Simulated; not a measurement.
**C₅H₁₄N₂: one molecule under many settings**

How do the results and run time of C₅H₁₄N₂ respond when the settings are drawn wide?

Computed with an electronic-structure code, Gaussian basis. Level: the settings change from run to run.

1 further run of the same task is left out (it didn't finish). Runs told in other sessions of the task aren't counted.

## 1. The relaxed structure

The geometry comes from an earlier relaxation with PBE0-D4 in a triple-zeta def2 set; it is a stationary point, not always the lowest conformer.

SMILES `CN(C)CN(C)C`, 21 atoms, charge 0, spin multiplicity 1.

Atoms are counted from 1 here; the program's logs count them from 0.

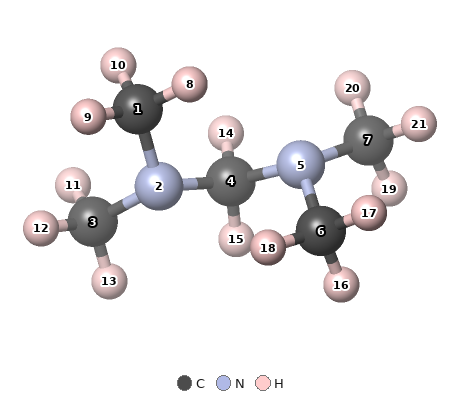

The structure; carbon dark grey, nitrogen light blue, hydrogen pink; atoms are numbered from 1 in the order of the file.

## 2. PBE-QIDH/x2c-TZVPPall

Set apart from the defaults: multiplicity 3, a grid of angular degree 23.

Input file in.yaml:

```yaml
crystal:
  periodic: [false, false, false]
  atoms:
    - {symbol: C, position_ang: [1.211315, -1.642938, -0.206246]}
    - {symbol: N, position_ang: [0.015552, -0.991647, -0.688284]}
    - {symbol: C, position_ang: [-0.962689, -1.942732, -1.151522]}
    - {symbol: C, position_ang: [-0.536365, -0.085986, 0.287307]}
    - {symbol: N, position_ang: [0.327674, 1.046662, 0.504484]}
    - {symbol: C, position_ang: [0.401447, 1.901432, -0.657548]}
    - {symbol: C, position_ang: [-0.038955, 1.782205, 1.687984]}
    - {symbol: H, position_ang: [1.916630, -0.889588, 0.143801]}
    - {symbol: H, position_ang: [1.674689, -2.212623, -1.014835]}
    - {symbol: H, position_ang: [1.003133, -2.338060, 0.628350]}
    - {symbol: H, position_ang: [-1.320520, -2.619913, -0.353716]}
    - {symbol: H, position_ang: [-0.529130, -2.561048, -1.940721]}
    - {symbol: H, position_ang: [-1.827953, -1.420025, -1.565728]}
    - {symbol: H, position_ang: [-0.687517, -0.580343, 1.265636]}
    - {symbol: H, position_ang: [-1.534719, 0.224105, -0.075319]}
    - {symbol: H, position_ang: [-0.558520, 2.409245, -0.866529]}
    - {symbol: H, position_ang: [1.164839, 2.667819, -0.506038]}
    - {symbol: H, position_ang: [0.669226, 1.304053, -1.528738]}
    - {symbol: H, position_ang: [-1.042881, 2.241068, 1.619495]}
    - {symbol: H, position_ang: [-0.026407, 1.122840, 2.558933]}
    - {symbol: H, position_ang: [0.681140, 2.585481, 1.859256]}
basis:
  gaussian: {orbitals: x2c-TZVPPall, final_grid: {core_spheres: 8, valence_spheres: 7, degree: 23}}
magnetization: {spin_polarized: true, initial_magnetization: 2}
hamiltonian: {xc: {name: PBE-QIDH}}
output: {forces: true}
```

Launch:

```bash
> dft run in.yaml --threads 2 --pin off --events-out ev --progress --plain --max-ram 22528MiB --backend cuda --devices 0, --max-vram 18GiB
```

Standard output:

```text
Functional definition: PBE-QIDH
  name "PBE-QIDH"
  cite "Brémond, Sancho-García, Pérez-Jiménez & Adamo, J. Chem. Phys. 141, 031101 (2014) doi:10.1063/1.4890314"
  cite "Perdew, Burke & Ernzerhof, Phys. Rev. Lett. 77, 3865 (1996) doi:10.1103/PhysRevLett.77.3865"
  parameter a = 3^(-1/3)
  parameter c = 1/3
  exchange = (1 - a)*pbe_x + a*exact_x
  correlation = (1 - c)*pbe_c + c*(mp2_os + mp2_ss)
2416 factors; integrals over basis functions are off by at most 1.0e-3 eV
mean field evaluation 1: about -8361.5560 eV, gradient 3.3e1 eV
mean field evaluation 2: about -8361.8703 eV, gradient 3.3e1 eV
mean field evaluation 4: about -8367.9800 eV, gradient 3.8e0 eV
mean field evaluation 8: about -8368.1718 eV, gradient 7.6e-1 eV
mean field evaluation 16: about -8368.8286 eV, gradient 1.7e0 eV
mean field evaluation 32: about -8368.8567 eV, gradient 2.9e-1 eV
a density is far from that of the atoms, so the factors are made again for it
2457 factors; integrals over basis functions are off by at most 1.0e-3 eV
mean field evaluation 64: about -8368.8526 eV, gradient 4.1e-1 eV
mean field -8368.86092135 eV, -307.5499662418 hartree, gradient 9.5e-6 eV, S^2 2.010195; 5 other end points of the search recorded, 0 dependent functions left out
7 core orbitals not correlated: weight in the atoms' cores, before any rotation towards them, 1.000 or more for the frozen orbitals, at most 0.000 for the correlated occupied ones
reference -8368.86093966 eV, -307.5499669149 hartree; 23, 21 occupied and 383, 385 virtual orbitals, 2457 factors
second order -39.61838772 eV of doubles, -0.00000000 eV of singles
the calculation of the forces begins
Total energy: -8382.06706890 eV, -308.0352832130 hartree
Relativity: scalar
Atom 0 at     1.211315    -1.642938    -0.206246 Å, force     1.875853     0.550429    -0.810502 eV/Å
Atom 1 at     0.015552    -0.991647    -0.688284 Å, force    -0.894573    -3.126893     3.501849 eV/Å
Atom 2 at    -0.962689    -1.942732    -1.151522 Å, force    -0.539418     0.068887    -1.952867 eV/Å
Atom 3 at    -0.536365    -0.085986     0.287307 Å, force    -0.501060     2.841266     0.030128 eV/Å
Atom 4 at     0.327674     1.046662     0.504484 Å, force     0.133778    -0.227598    -0.232575 eV/Å
Atom 5 at     0.401447     1.901432    -0.657548 Å, force    -0.206385     0.204321     0.013603 eV/Å
Atom 6 at    -0.038955     1.782205     1.687984 Å, force    -0.223840     0.091617     0.179237 eV/Å
Atom 7 at     1.916630    -0.889588     0.143801 Å, force    -0.170875     0.053935     0.042597 eV/Å
Atom 8 at     1.674689    -2.212623    -1.014835 Å, force    -0.197070    -0.062187    -0.226916 eV/Å
Atom 9 at     1.003133    -2.338060     0.628350 Å, force    -0.669245     0.328332    -0.272795 eV/Å
Atom 10 at    -1.320520    -2.619913    -0.353716 Å, force     0.486629     0.420229     0.492356 eV/Å
Atom 11 at    -0.529130    -2.561048    -1.940721 Å, force     0.285032    -0.005764     0.040582 eV/Å
Atom 12 at    -1.827953    -1.420025    -1.565728 Å, force    -0.015894     0.259718     0.085657 eV/Å
Atom 13 at    -0.687517    -0.580343     1.265636 Å, force     0.203619    -0.710027    -0.530803 eV/Å
Atom 14 at    -1.534719     0.224105    -0.075319 Å, force     0.076594    -0.147230    -0.080081 eV/Å
Atom 15 at    -0.558520     2.409245    -0.866529 Å, force     0.250200    -0.188543    -0.015521 eV/Å
Atom 16 at     1.164839     2.667819    -0.506038 Å, force    -0.044308    -0.127809     0.005731 eV/Å
Atom 17 at     0.669226     1.304053    -1.528738 Å, force    -0.002391     0.072247    -0.040611 eV/Å
Atom 18 at    -1.042881     2.241068     1.619495 Å, force     0.236346    -0.139132    -0.016103 eV/Å
Atom 19 at    -0.026407     1.122840     2.558933 Å, force     0.022780     0.019754    -0.120385 eV/Å
Atom 20 at     0.681140     2.585481     1.859256 Å, force    -0.105772    -0.175553    -0.092582 eV/Å
Dipole moment:     0.106526     0.329839    -0.065889 e Å
```

Wall time 26 s (1 × H100 (card shared with other runs) with 2 threads of AMD EPYC 7R13, shared host); peak host memory 2.9 GiB.

Largest force 4.779 eV/Å, dipole 1.69 D, ⟨S²⟩ 2.010.

## 3. PBE0-DH/cc-pVDZ

Options: atoms shaken by 0.03 Å, a point charge of -1.00 e beside it, the search for lower states set to off.

Input file in.yaml:

```yaml
crystal:
  periodic: [false, false, false]
  atoms:
    - {symbol: C, position_ang: [1.225549, -1.659759, -0.209624]}
    - {symbol: N, position_ang: [0.032389, -1.021520, -0.703642]}
    - {symbol: C, position_ang: [-0.964757, -1.959676, -1.136326]}
    - {symbol: C, position_ang: [-0.540443, -0.062896, 0.271367]}
    - {symbol: N, position_ang: [0.364941, 1.064348, 0.511023]}
    - {symbol: C, position_ang: [0.362705, 1.890386, -0.689225]}
    - {symbol: C, position_ang: [-0.064607, 1.850625, 1.730245]}
    - {symbol: H, position_ang: [1.934339, -0.886323, 0.105452]}
    - {symbol: H, position_ang: [1.737744, -2.229449, -0.973297]}
    - {symbol: H, position_ang: [1.013627, -2.334056, 0.616440]}
    - {symbol: H, position_ang: [-1.314159, -2.590401, -0.324343]}
    - {symbol: H, position_ang: [-0.490605, -2.622056, -1.930168]}
    - {symbol: H, position_ang: [-1.788710, -1.388524, -1.571241]}
    - {symbol: H, position_ang: [-0.676561, -0.582462, 1.264079]}
    - {symbol: H, position_ang: [-1.506596, 0.240226, -0.079156]}
    - {symbol: H, position_ang: [-0.614287, 2.448706, -0.915363]}
    - {symbol: H, position_ang: [1.198185, 2.693597, -0.493411]}
    - {symbol: H, position_ang: [0.681103, 1.322608, -1.520016]}
    - {symbol: H, position_ang: [-1.060163, 2.187856, 1.601959]}
    - {symbol: H, position_ang: [0.008373, 1.141296, 2.592654]}
    - {symbol: H, position_ang: [0.662528, 2.569790, 1.836730]}
basis:
  gaussian: {orbitals: cc-pVDZ, point_charges: [{charge: -1.00, position_ang: [4.763, -0.135, -0.686]}]}
hamiltonian: {xc: {name: PBE0-DH}}
scf: {lower_state_search: off}
```

Launch:

```bash
> dft run in.yaml --threads 2 --pin off --events-out ev --progress --plain --max-ram 22528MiB --backend cpu
```

Standard output:

```text
Functional definition: PBE0-DH
  name "PBE0-DH"
  cite "Brémond & Adamo, J. Chem. Phys. 135, 024106 (2011) doi:10.1063/1.3604569"
  cite "Perdew, Burke & Ernzerhof, Phys. Rev. Lett. 77, 3865 (1996) doi:10.1103/PhysRevLett.77.3865"
  parameter a = 1/2
  parameter c = 1/8
  exchange = (1 - a)*pbe_x + a*exact_x
  correlation = (1 - c)*pbe_c + c*(mp2_os + mp2_ss)
these checks for a lower state are left out or cut short: stability, starts, cluster_reference, orbital_swaps, neighbouring_geometries, increment
1526 factors; integrals over basis functions are off by at most 1.1e-3 eV
mean field evaluation 1: about -8371.6626 eV, gradient 4.5e1 eV
mean field evaluation 2: about -8372.6923 eV, gradient 4.5e1 eV
mean field evaluation 4: about -8377.7098 eV, gradient 5.6e0 eV
mean field evaluation 8: about -8377.7825 eV, gradient 3.0e-1 eV
mean field evaluation 16: about -8377.7828 eV, gradient 9.6e-5 eV
mean field -8377.78279542 eV, -307.8778390666 hartree, gradient 2.5e-6 eV, S^2 0.000000; 0 other end points of the search recorded, 0 dependent functions left out
7 core orbitals not correlated: weight in the atoms' cores, before any rotation towards them, 1.000 or more for the frozen orbitals, at most 0.000 for the correlated occupied ones
reference -8377.78281625 eV, -307.8778398320 hartree; 22, 22 occupied and 139, 139 virtual orbitals, 1526 factors
second order -36.02590726 eV of doubles, -0.00000000 eV of singles
Total energy: -8382.28605466 eV, -308.0433307910 hartree
Checks for a lower state left out: stability, starts, cluster_reference, orbital_swaps, neighbouring_geometries, increment
```

It took 3.2 s on 2 threads of AMD EPYC 7R13, shared host.

## 4. PBE0/6-31++G**

Set apart from the defaults: charge -1, multiplicity 2, atoms shaken by 0.08 Å, finite nuclei, D4 dispersion.

Input file in.yaml:

```yaml
crystal:
  periodic: [false, false, false]
  atoms:
    - {symbol: C, position_ang: [1.242144, -1.579959, -0.144387]}
    - {symbol: N, position_ang: [0.099611, -0.907026, -0.654048]}
    - {symbol: C, position_ang: [-1.015938, -1.898955, -1.178262]}
    - {symbol: C, position_ang: [-0.526780, 0.015161, 0.347003]}
    - {symbol: N, position_ang: [0.300466, 0.996004, 0.483483]}
    - {symbol: C, position_ang: [0.354795, 1.866690, -0.731822]}
    - {symbol: C, position_ang: [-0.020653, 1.707093, 1.706230]}
    - {symbol: H, position_ang: [1.982588, -0.934066, 0.188328]}
    - {symbol: H, position_ang: [1.606458, -2.146098, -0.944323]}
    - {symbol: H, position_ang: [1.002367, -2.258457, 0.566672]}
    - {symbol: H, position_ang: [-1.410790, -2.497727, -0.274574]}
    - {symbol: H, position_ang: [-0.505452, -2.569851, -1.667812]}
    - {symbol: H, position_ang: [-1.920729, -1.287343, -1.603041]}
    - {symbol: H, position_ang: [-0.624736, -0.607681, 1.284809]}
    - {symbol: H, position_ang: [-1.610643, 0.255885, -0.040081]}
    - {symbol: H, position_ang: [-0.434897, 2.402713, -0.964475]}
    - {symbol: H, position_ang: [1.050466, 2.509658, -0.586300]}
    - {symbol: H, position_ang: [0.621651, 1.485836, -1.628426]}
    - {symbol: H, position_ang: [-1.076788, 2.130725, 1.742193]}
    - {symbol: H, position_ang: [-0.174184, 1.295253, 2.614050]}
    - {symbol: H, position_ang: [0.662621, 2.639471, 1.901922]}
basis:
  gaussian: {orbitals: "6-31++G**", nuclear_model: gaussian}
total_charge: -1
magnetization: {spin_polarized: true, initial_magnetization: 1}
hamiltonian: {xc: {name: PBE0}, dispersion: d4}
```

Same command.

Standard output:

```text
Functional definition: PBE0
  name "PBE0"
  cite "Adamo & Barone, J. Chem. Phys. 110, 6158 (1999) doi:10.1063/1.478522"
  cite "Perdew, Burke & Ernzerhof, Phys. Rev. Lett. 77, 3865 (1996) doi:10.1103/PhysRevLett.77.3865"
  parent pbe
  parameter a = 0.25
  parameter kappa = 0.804
  parameter beta = 0.06672455060314922
  exchange = (1 - a)*pbe_x(kappa = kappa, mu = beta*pi^2/3) + a*exact_x
  correlation = pbe_c(beta = beta)
2301 factors; their error is unknown
mean field evaluation 1: about -8364.8837 eV, gradient 5.0e1 eV
mean field evaluation 2: about -8327.2230 eV, gradient 9.1e1 eV
mean field evaluation 4: about -8379.0137 eV, gradient 3.4e0 eV
mean field evaluation 8: about -8379.1796 eV, gradient 3.7e-1 eV
mean field evaluation 16: about -8379.1139 eV, gradient 1.1e-2 eV
mean field evaluation 32: about -8379.1139 eV, gradient 4.3e-5 eV
mean field evaluation 64: about -8378.9010 eV, gradient 4.0e0 eV
mean field -8379.11391378 eV, -307.9267567639 hartree, gradient 1.4e-5 eV, S^2 0.750149; 10 other end points of the search recorded, 0 dependent functions left out
reference -8379.11394873 eV, -307.9267580483 hartree; 30, 29 occupied and 187, 188 virtual orbitals, 2301 factors
Total energy: -8379.55581609 eV, -307.9429963745 hartree
```

Run time: 48 s. Hardware: 2 threads of AMD EPYC 7R13, shared host; peak memory 1.4 GiB.

⟨S²⟩ 0.750.

## 5. PBE0-DH/x2c-TZVPPall

Set apart from the defaults: a grid of angular degree 47, high accuracy.

Input file in.yaml:

```yaml
crystal:
  periodic: [false, false, false]
  atoms:
    - {symbol: C, position_ang: [1.211315, -1.642938, -0.206246]}
    - {symbol: N, position_ang: [0.015552, -0.991647, -0.688284]}
    - {symbol: C, position_ang: [-0.962689, -1.942732, -1.151522]}
    - {symbol: C, position_ang: [-0.536365, -0.085986, 0.287307]}
    - {symbol: N, position_ang: [0.327674, 1.046662, 0.504484]}
    - {symbol: C, position_ang: [0.401447, 1.901432, -0.657548]}
    - {symbol: C, position_ang: [-0.038955, 1.782205, 1.687984]}
    - {symbol: H, position_ang: [1.916630, -0.889588, 0.143801]}
    - {symbol: H, position_ang: [1.674689, -2.212623, -1.014835]}
    - {symbol: H, position_ang: [1.003133, -2.338060, 0.628350]}
    - {symbol: H, position_ang: [-1.320520, -2.619913, -0.353716]}
    - {symbol: H, position_ang: [-0.529130, -2.561048, -1.940721]}
    - {symbol: H, position_ang: [-1.827953, -1.420025, -1.565728]}
    - {symbol: H, position_ang: [-0.687517, -0.580343, 1.265636]}
    - {symbol: H, position_ang: [-1.534719, 0.224105, -0.075319]}
    - {symbol: H, position_ang: [-0.558520, 2.409245, -0.866529]}
    - {symbol: H, position_ang: [1.164839, 2.667819, -0.506038]}
    - {symbol: H, position_ang: [0.669226, 1.304053, -1.528738]}
    - {symbol: H, position_ang: [-1.042881, 2.241068, 1.619495]}
    - {symbol: H, position_ang: [-0.026407, 1.122840, 2.558933]}
    - {symbol: H, position_ang: [0.681140, 2.585481, 1.859256]}
basis:
  gaussian: {orbitals: x2c-TZVPPall, final_grid: {core_spheres: 20, valence_spheres: 16, degree: 47}}
hamiltonian: {xc: {name: PBE0-DH}}
accuracy: high
```

Launch:

```bash
> dft run in.yaml --threads 2 --pin off --events-out ev --progress --plain --max-ram 22528MiB --backend cuda --devices 0, --max-vram 18GiB
```

Standard output:

```text
Functional definition: PBE0-DH
  name "PBE0-DH"
  cite "Brémond & Adamo, J. Chem. Phys. 135, 024106 (2011) doi:10.1063/1.3604569"
  cite "Perdew, Burke & Ernzerhof, Phys. Rev. Lett. 77, 3865 (1996) doi:10.1103/PhysRevLett.77.3865"
  parameter a = 1/2
  parameter c = 1/8
  exchange = (1 - a)*pbe_x + a*exact_x
  correlation = (1 - c)*pbe_c + c*(mp2_os + mp2_ss)
7682 factors; integrals over basis functions are off by at most 2.5e-7 eV
mean field evaluation 1: about -8375.9947 eV, gradient 6.0e1 eV
mean field evaluation 2: about -8376.1841 eV, gradient 6.0e1 eV
mean field evaluation 4: about -8384.4567 eV, gradient 8.7e0 eV
mean field evaluation 8: about -8384.6041 eV, gradient 2.8e-1 eV
mean field evaluation 16: about -8384.6043 eV, gradient 8.3e-5 eV
mean field -8384.60426498 eV, -308.1285234490 hartree, gradient 6.3e-8 eV, S^2 0.000000; 0 other end points of the search recorded, 0 dependent functions left out
7 core orbitals not correlated: weight in the atoms' cores, before any rotation towards them, 1.000 or more for the frozen orbitals, at most 0.000 for the correlated occupied ones
reference -8384.60426748 eV, -308.1285235412 hartree; 22, 22 occupied and 384, 384 virtual orbitals, 7682 factors
second order -43.46781775 eV of doubles, -0.00000000 eV of singles
Total energy: -8390.03774470 eV, -308.3282001460 hartree
Relativity: scalar
```

Run time: 18 s. Hardware: 1 × H100 (card shared with other runs) with 2 threads of AMD EPYC 7R13, shared host; peak host memory 5.6 GiB.

## 6. r2SCAN50/def2-TZVPP

Options: atoms shaken by 0.15 Å, D3(BJ) dispersion.

Input file in.yaml:

```yaml
crystal:
  periodic: [false, false, false]
  atoms:
    - {symbol: C, position_ang: [1.244201, -1.682534, -0.437002]}
    - {symbol: N, position_ang: [0.062874, -0.894546, -0.591776]}
    - {symbol: C, position_ang: [-0.754273, -2.038254, -1.142227]}
    - {symbol: C, position_ang: [-0.620551, -0.238621, 0.176809]}
    - {symbol: N, position_ang: [0.326848, 0.980077, 0.619296]}
    - {symbol: C, position_ang: [0.477128, 2.099557, -0.381831]}
    - {symbol: C, position_ang: [-0.008258, 1.484676, 1.854573]}
    - {symbol: H, position_ang: [2.253997, -1.083348, -0.036278]}
    - {symbol: H, position_ang: [1.819772, -2.152600, -0.851572]}
    - {symbol: H, position_ang: [0.976864, -2.130365, 0.594492]}
    - {symbol: H, position_ang: [-1.508104, -2.707937, -0.513794]}
    - {symbol: H, position_ang: [-0.203286, -2.476467, -2.085046]}
    - {symbol: H, position_ang: [-1.828841, -1.498119, -1.412337]}
    - {symbol: H, position_ang: [-0.580793, -0.714649, 1.196698]}
    - {symbol: H, position_ang: [-1.316283, 0.327447, -0.413638]}
    - {symbol: H, position_ang: [-0.564175, 2.507637, -0.816097]}
    - {symbol: H, position_ang: [1.050005, 2.817678, -0.188516]}
    - {symbol: H, position_ang: [1.057881, 1.039490, -1.626700]}
    - {symbol: H, position_ang: [-1.191876, 2.254397, 1.589962]}
    - {symbol: H, position_ang: [-0.220557, 0.917303, 2.447280]}
    - {symbol: H, position_ang: [0.406362, 2.574489, 1.543679]}
basis:
  gaussian: {orbitals: def2-TZVPP}
hamiltonian: {xc: {name: r2SCAN50}, dispersion: d3bj}
output: {forces: true}
```

The command is unchanged.

Standard output:

```text
Warning: the engine holds no damping parameters fitted to this dispersion correction and functional, so the run takes those fitted to r2scan50 beside the three-body term, which d3bj leaves out (hamiltonian.dispersion, under Limitations)
Functional definition: r2SCAN50
  name "r2SCAN50"
  cite "Bursch, Neugebauer, Ehlert & Grimme, J. Chem. Phys. 156, 134105 (2022) doi:10.1063/5.0086040"
  cite "Furness, Kaplan, Ning, Perdew & Sun, J. Phys. Chem. Lett. 11, 8208 (2020) doi:10.1021/acs.jpclett.0c02405"
  cite "Furness, Kaplan, Ning, Perdew & Sun, J. Phys. Chem. Lett. 11, 9248 (2020) doi:10.1021/acs.jpclett.0c03077"
  parent r2scan
  parameter a = 0.5
  parameter k0 = 0.174
  parameter k1 = 0.065
  parameter a1 = 4.9479
  exchange = (1 - a)*r2scan_x(k0 = k0, k1 = k1, a1 = a1) + a*exact_x
  correlation = r2scan_c
2269 factors; their error is unknown
mean field evaluation 1: about -8363.5480 eV, gradient 6.4e1 eV
mean field evaluation 2: about -8362.5032 eV, gradient 6.8e1 eV
mean field evaluation 4: about -8373.7958 eV, gradient 4.3e0 eV
mean field evaluation 8: about -8373.8424 eV, gradient 8.0e-2 eV
mean field evaluation 16: about -8373.8599 eV, gradient 1.6e-2 eV
mean field -8373.85992742 eV, -307.7336763265 hartree, gradient 2.0e-5 eV, S^2 0.000000; 0 other end points of the search recorded, 0 dependent functions left out
the calculation of the forces begins
reference -8373.85993654 eV, -307.7336766616 hartree; 29, 29 occupied and 384, 384 virtual orbitals, 2269 factors
Total energy: -8374.05093463 eV, -307.7406957121 hartree
Atom 0 at     1.244201    -1.682534    -0.437002 Å, force    -6.511904    12.167916    17.176303 eV/Å
Atom 1 at     0.062874    -0.894546    -0.591776 Å, force     4.967824   -11.179485   -12.907992 eV/Å
Atom 2 at    -0.754273    -2.038254    -1.142227 Å, force    -5.077184     2.060395    -2.547582 eV/Å
Atom 3 at    -0.620551    -0.238621     0.176809 Å, force     0.948242     8.813123     8.602826 eV/Å
Atom 4 at     0.326848     0.980077     0.619296 Å, force    -0.253560    -0.079305    -2.567405 eV/Å
Atom 5 at     0.477128     2.099557    -0.381831 Å, force    -6.595655   -11.115617    -4.930378 eV/Å
Atom 6 at    -0.008258     1.484676     1.854573 Å, force     0.653923    17.558793   -16.368572 eV/Å
Atom 7 at     2.253997    -1.083348    -0.036278 Å, force    -2.876734     0.008525    -0.488993 eV/Å
Atom 8 at     1.819772    -2.152600    -0.851572 Å, force     8.458567   -10.034436   -10.740737 eV/Å
Atom 9 at     0.976864    -2.130365     0.594492 Å, force     1.192363    -0.587421    -1.428570 eV/Å
Atom 10 at    -1.508104    -2.707937    -0.513794 Å, force     3.408527     0.409870    -0.102265 eV/Å
Atom 11 at    -0.203286    -2.476467    -2.085046 Å, force    -1.820564     0.629140     2.387316 eV/Å
Atom 12 at    -1.828841    -1.498119    -1.412337 Å, force     2.820093    -0.771355    -0.900031 eV/Å
Atom 13 at    -0.580793    -0.714649     1.196698 Å, force    -2.134674     0.348197    -0.194901 eV/Å
Atom 14 at    -1.316283     0.327447    -0.413638 Å, force    -1.938829    -0.627114     0.985698 eV/Å
Atom 15 at    -0.564175     2.507637    -0.816097 Å, force     2.302899    -1.105705     1.139647 eV/Å
Atom 16 at     1.050005     2.817678    -0.188516 Å, force     5.281119     5.275704     1.753303 eV/Å
Atom 17 at     1.057881     1.039490    -1.626700 Å, force    -1.425861     3.378772     2.916466 eV/Å
Atom 18 at    -1.191876     2.254397     1.589962 Å, force     1.583236    -2.323637     1.168054 eV/Å
Atom 19 at    -0.220557     0.917303     2.447280 Å, force    -3.224027   -10.406149    13.047969 eV/Å
Atom 20 at     0.406362     2.574489     1.543679 Å, force     0.242198    -2.420212     3.999843 eV/Å
Dipole moment:    -0.025868    -0.301160    -0.127227 e Å
```

It took 7.5 s on 1 × H100 (card shared with other runs) with 2 threads of AMD EPYC 7R13, shared host.

Largest force 24.014 eV/Å, dipole 1.58 D.

(Part 1 of 2 ends here.)
